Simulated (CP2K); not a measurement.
System: AgAu, space group P-6m2 (No. 187).

The given structure:
```
CELL_PARAMETERS angstrom
2.93517 0.00000 0.00000
-1.46758 2.54193 0.00000
0.00000 0.00000 4.69691
ATOMIC_POSITIONS crystal
Au 0.66667 0.33333 0.00000
Ag 0.00000 0.00000 0.50000
```

Method: DFT in Gaussian orbitals with a plane-wave density, no spin polarisation; energies at scaled volumes of the given cell, shape and fractions fixed, counted from the fit's minimum, third-order Birch-Murnaghan fit (CP2K 2026.2). Level: PBE.

k mesh 10×10×6; occupations Fermi–Dirac; smearing width 0.05 eV; potentials GTH PBE with UZH TZVP basis; density cutoff 6803 eV; program settings ngrids 5, basis sets Au TZVP-MOLOPT-PBE-GTH-q11, basis sets Ag TZVP-MOLOPT-PBE-GTH-q11, cutoff ry 500 Ry, rel cutoff ry 60 Ry.

What does the calculation give for the energy against volume? The volume takes the values 16.47, 16.82, 17.17, 17.52, 17.87, 18.22, 18.57 Å³/atom.

A third-order Birch–Murnaghan fit gives V0 = 18.20 Å³/atom, B0 = 111 GPa and B′ = 5.6. The energy is 71.49 meV/atom at volume 16.47 Å³/atom and 2.49 meV/atom at 18.57 Å³/atom; the lowest computed point is at volume 18.22 Å³/atom (0.01 meV/atom), in a single well.

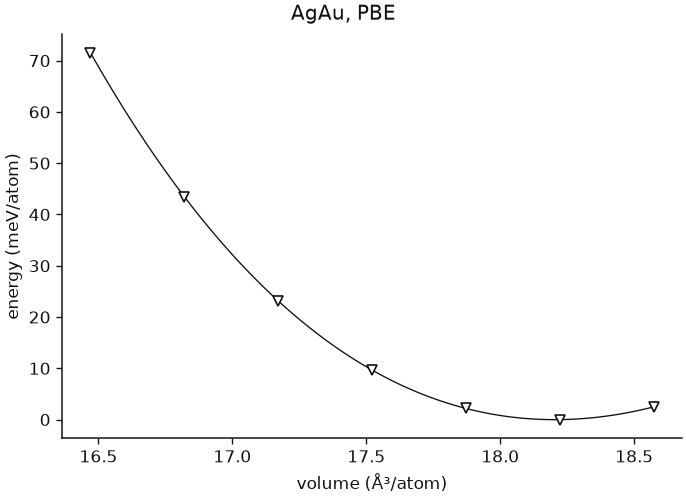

Note: spin-orbit coupling left out, heavy elements; shape and atomic fractions are frozen while scaling, which makes layered, chain and framework solids too stiff.

The PBE equation of state behind this (2 atoms in its input) took 19 min of wall time on one thread of AMD EPYC 7R43 (Zen 3). The host was shared with other jobs.
